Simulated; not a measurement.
**Single-point calculation, with input and output: TiC**

System: TiC (I4/mmm, 4 atoms in the cell).
Method: DFT, PBEsol, plane waves, PAW, no spin polarisation.

The structure derives from a Materials Project entry. Figures and captions count atoms from 1; the log counts them from 0 in places.

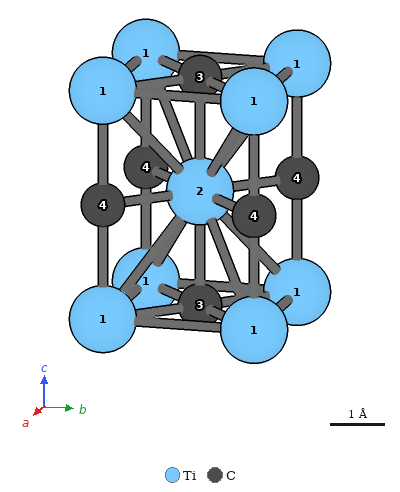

The input geometry (ball-and-stick view of the cell of the calculation, seen slightly off an axis; atoms are numbered from 1 in the order of the input).

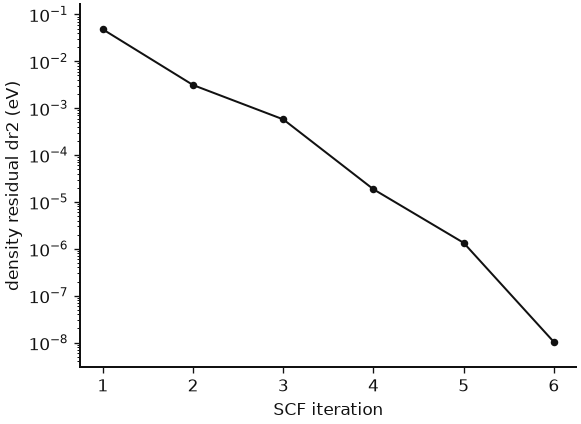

Convergence of the self-consistent field: density residual dr2 against the SCF iteration. The residual falls at every step.

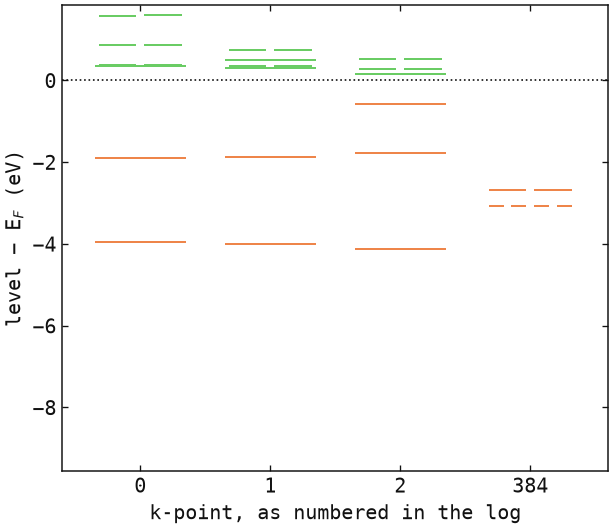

Kohn–Sham levels near the Fermi level (dotted) at the few k-points that the log prints; levels within 0.02 eV of each other stand side by side. The system is metallic on the full mesh.

The input that produced these results follows, with the program's output.

## Input
```yaml
crystal:
  lattice:
    - [2.0608191963, 2.0608191963, 0.0]
    - [-2.0608191963, 2.0608191963, 0.0]
    - [0.0, 0.0, 4.3757318833]
  atoms:
    - { symbol: Ti, position: [0.0, 0.0, 0.0] }
    - { symbol: Ti, position: [0.5, 0.5, 0.5] }
    - { symbol: C, position: [0.5, 0.5, 0.0] }
    - { symbol: C, position: [0.0, 0.0, 0.5] }
basis:
  ecutwfc: "600 eV"
kpoints:
  mp_grid: { grid: [18, 18, 12] }
hamiltonian:
  xc: pbesol
scf:
  occupations: { method: gaussian, width: 0.1 }
output:
  forces: true
  eigenvalues: true
  stress: true
```

Launched with:
```bash
dft run input.yaml --threads 1 --pin off --max-ram 2560MiB --backend cpu --events-out ev --progress --plain --runs-dir out
```

## The program's output
```
Engine: dft, x86_64-unknown-linux-gnu
Pseudopotentials: kind: paw
Pseudopotential: Ti, paw, valence charge 12, recommended cutoff 420 eV (normal), Ti.paw
Pseudopotential: C, paw, valence charge 4, recommended cutoff 420 eV (normal), C.paw
Functional definition: PBEsol
  exchange = pbesol_x
  correlation = pbesol_c
Crystal: 4 atoms, lattice volume = 37.167 Å³
Basis set: ecut = 600 eV, 1245 PW (Γ), exchange–correlation on 48×48×72 points (8 copies of the dense FFT grid, shifted against one another)
Bands: 20, of which v1, the nominal top of the filled ones, is band 16 counted from 1 (15 counted from 0)
Symmetry: 32 space group operations
Space group: I4/mmm (ITA 139), of the structure as read, at distance tolerance 3.3e-5 Å
k-points: 385 of 3888
Non-local potential: Ti, projectors of the file, l = 0: 3, l = 1: 2, l = 2: 3, l = 3: 1
Non-local potential: C, projectors of the file, l = 0: 2, l = 1: 2, l = 2: 1
PAW form: soft (Blöchl's): semilocal exchange-correlation on the pseudo side does not see the compensation charge
PAW frozen core: Ti, regenerated for the run's functional, and the local potential with it (the file was generated under x = pbe(κ = 0.804, μ = 0.2195149727645171), c = pbe(β = 0.06672455060314922))
PAW frozen core: C, regenerated for the run's functional, and the local potential with it (the file was generated under x = pbe(κ = 0.804, μ = 0.2195149727645171), c = pbe(β = 0.06672455060314922))
PAW one-centre angular grid: Ti, 590 points (default); XC on 64 Gauss nodes
PAW one-centre angular grid: C, 110 points (default); XC on 64 Gauss nodes
Initial density: superposition of atomic densities (neutral atoms: chi_scale 0, normalization atom), corrected by the library's trained network
Initial wavefunctions: pseudopotential atomic-orbital guess
Functional: x = pbesol(κ = 0.804, μ = 0.12345679012345678), c = pbesol(β = 0.046)
SCF iter   1: F=—  HF=-5444.577554 eV  |F-HF|=—  |Δ(HF+E_count)|=         —  Δρ=1.09e-2  dr2=4.79e-2  ethr=1.77e-3  ⟨swp⟩=4.8  Hψ=29809  notcnv=0
preconditioner: auto → Kerker (q_TF=auto, 2.661 Å⁻¹)  [metal: Δε(μ)=0.007 eV  Ē_g=7.186 eV  σ=0.100 eV  W_gap=0.04  n_scr=14 (ndim 8)  ℏωp=24.4 eV  f_vac=0.000  D(μ)=0.56/eV (n_scr^D=2)]
SCF iter   2: F=—  HF=-5444.566574 eV  |F-HF|=—  |Δ(HF+E_count)|=   1.10e-2  Δρ=3.92e-3  dr2=3.11e-3  ethr=1.50e-4  ⟨swp⟩=1.2  Hψ=10997  notcnv=0  defer=1
SCF iter   3: F=—  HF=-5444.565540 eV  |F-HF|=—  |Δ(HF+E_count)|=   1.03e-3  Δρ=1.52e-3  dr2=5.76e-4  ethr=9.72e-6  ⟨swp⟩=2.8  Hψ=14802  notcnv=0  defer=1
SCF iter   4: F=—  HF=-5444.565433 eV  |F-HF|=—  |Δ(HF+E_count)|=   1.07e-4  Δρ=3.48e-4  dr2=1.86e-5  ethr=1.80e-6  ⟨swp⟩=2.0  Hψ=10806  notcnv=0  defer=1
SCF iter   5: F=—  HF=-5444.565494 eV  |F-HF|=—  |Δ(HF+E_count)|=   6.12e-5  Δρ=5.70e-5  dr2=1.34e-6  ethr=5.83e-8  ⟨swp⟩=2.1  Hψ=10895  notcnv=0  defer=1
SCF iter   6: F=-5444.565494 eV  HF=-5444.565494 eV  |F-HF|=3.75e-9  |Δ(HF+E_count)|=   1.35e-7  Δρ=6.40e-6  dr2=1.03e-8  ethr=3.13e-10  ⟨swp⟩=5.1  Hψ=30812  notcnv=0
SCF 1 converged in 6 iterations: F = -5444.565494 eV  dr2 = 1.03e-8
  greatest PAW one-centre occupation: 0.999 electrons in one spin orbital (limit 2), on the Ti atom at site 1 (counted from 0), in its partial waves of l = 0
SCF converged after 6 iterations
Free energy (F): -5444.565494 eV
Harris-Foulkes:  -5444.565494 eV  (|F-HF|=3.75e-9)
Internal energy: -5444.562592 eV  (E = F + TS)
E sigma→0 (E₀):  -5444.564043 eV
Entropy (-TS):   -0.002902 eV (-0.726 meV/atom)
Fermi energy:    16.177486 eV
--- Per-component energies (eV) ---
  E_band       = -170.916734
  E_kinetic    = 735.530203
  E_local      = -1449.188408  (includes V_loc(G=0)·N_el)
  E_nonlocal   = 67.843564
  E_hartree    = 599.208118
  E_xc         = -296.047993
  E_vxc        = -371.336065  (∫ρ·V_xc dr)
  E_paw        = -2234.026317  (= ΣΔE_a)
  E_vpaw       = -352.183021  (= ΣTr[D̂ρ^β])
  E_aug_tail   = 0.000047  (compensation charges beyond the density's cutoff)
  E_ewald      = -2868.202775
  E_core_change = 0.320970  (= ΣΔE_core)
  E_smearing   = -0.002902  (= −TS)
  E_closure    = 0.000000  (closes the sum)
  Σ components = -5444.565494   (vs F -5444.565494, Δ=0.00e0)
--- Forces (eV/Å), atoms counted from 1 ---
  atom   1  Ti    -0.00000000     0.00000000     0.00000000
  atom   2  Ti    -0.00000000     0.00000000     0.00000000
  atom   3  C      0.00000000     0.00000000     0.00000000
  atom   4  C     -0.00000000    -0.00000000     0.00000000
  max |Σ_I F_I| component: 2.45e-29 eV/Å
--- Stress (GPa, compression-positive) ---
       31.439833      -0.000000       0.000000
       -0.000000      31.439833       0.000000
        0.000000       0.000000      -0.021498
  P = ⅓ Tr σ = 20.9527 GPa (209.527 kbar)
--- Band table (eV; the first three rows and the last of 385) ---
  k-point 0: bands = ["-39.8500", "-39.7184", "-16.5790", "-16.1104", "-16.1104", "-15.9820", "-15.9150", "-15.9150", "3.3900", "5.6502", "12.2290", "14.2739", "16.5245", "16.5494", "16.5494", "17.0487", "17.0487", "17.7638", "17.7810", "18.0841"]
  k-point 1: bands = ["-39.8478", "-39.7207", "-16.5696", "-16.1071", "-16.1071", "-15.9931", "-15.9184", "-15.9184", "3.4413", "5.6420", "12.1787", "14.3047", "16.4752", "16.5213", "16.5213", "16.6684", "16.9286", "16.9286", "18.2499", "18.2499"]
  k-point 2: bands = ["-39.8413", "-39.7273", "-16.5420", "-16.0974", "-16.0974", "-16.0254", "-15.9282", "-15.9282", "3.5914", "5.6089", "12.0600", "14.3962", "15.6101", "16.3339", "16.4464", "16.4464", "16.6985", "16.6985", "18.4036", "18.6116"]
  k-point 384: bands = ["-39.6888", "-39.6888", "-16.3878", "-16.3878", "-16.3878", "-16.3878", "-16.1984", "-16.1984", "6.2824", "6.2824", "13.1024", "13.1024", "13.1024", "13.1024", "13.4932", "13.4932", "18.7904", "18.7904", "18.7904", "18.7905"]
```

## Key numbers

```csv
quantity,value
outcome,converged
space group (tolerance 0.01 Å),I4/mmm (139)
electrons treated,32
free energy,−5444.5655 eV
Fermi energy,16.177 eV
gap on the k-point mesh,none (metallic)
pressure,20.95 GPa
largest force (length of the vector),under 0.001 eV/Å
hardware,"1 thread of AMD EPYC (Zen 3), 32 GiB of memory available, shared host"
wall time,16 s
peak memory,0.68 GiB
```

## Notes

Settings chosen away from the usual ones: basis.ecutwfc set to 600 eV (from 420).
